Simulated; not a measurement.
Here is a crystal structure:

```
Si
1.0
     5.32232    0.00000    0.00000
     0.00000    5.32232    0.00000
     0.00000    0.00000    5.43094
Si
8
Direct
  0.00000 0.00000 0.00000
  0.25000 0.25000 0.25000
  0.50000 0.50000 0.00000
  0.75000 0.75000 0.25000
  0.50000 0.00000 0.50000
  0.75000 0.25000 0.75000
  0.00000 0.50000 0.50000
  0.25000 0.75000 0.75000
```

Give a crystallographic description of this input.

The element is silicon. Strictly the space group is I4_1/amd (No. 141, within 0.01 Å). It is a distorted form of a face-centred cubic structure, space group Fd-3m (No. 227) within 0.25 Å: diamond. The cell holds eight atoms. Each Si atom is coordinated by four Si in a tetrahedral arrangement at 2.32 Å. The bonds build a three-dimensional framework.

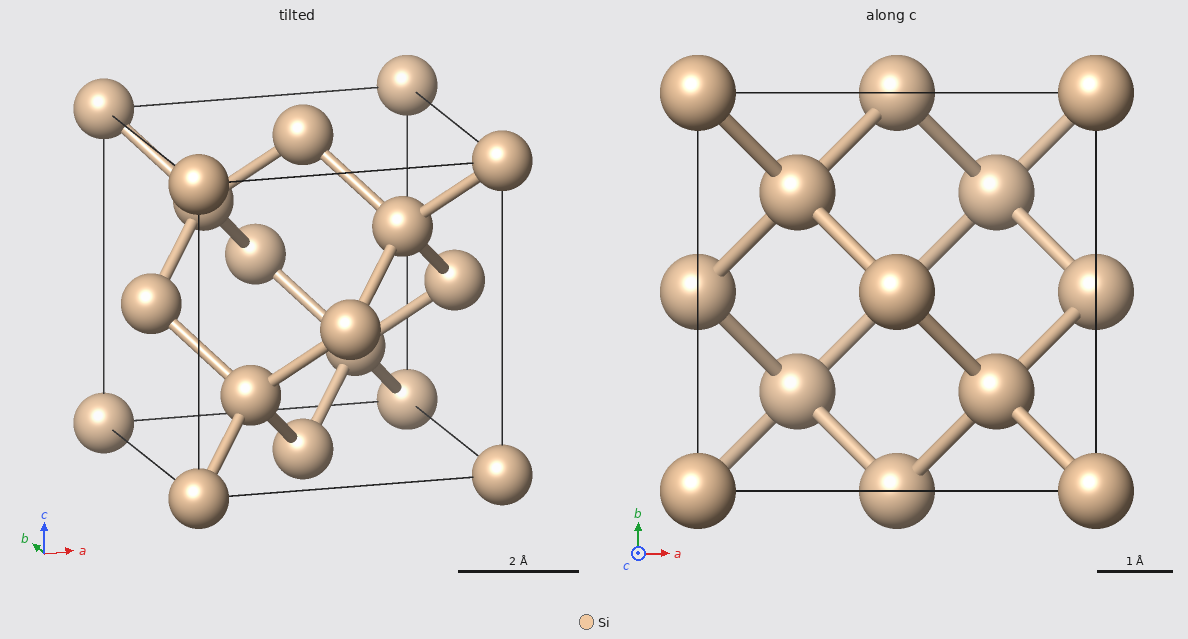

Shown here is a ball-and-stick view of the crystal, taken slightly off an axis and along the c axis. One drawn cell (a repeat of the simulation cell) is framed, with atoms on its boundary repeated.

Origin of the cell: a measured structure from the Crystallography Open Database. The cell was then strained or its atoms displaced on purpose. It went into a calculation with the program.

The run behind this (2 atoms in its input) needed 3.3 s (wall time) on one thread of Intel Xeon 6975P-C (Granite Rapids), with a peak memory of 0.39 GiB. The command was `dft run input.yaml --threads 1 --pin off --max-ram 3072MiB --backend cpu --events-out ev --progress --plain --runs-dir out`. The host was shared with other jobs. The program was a development build.
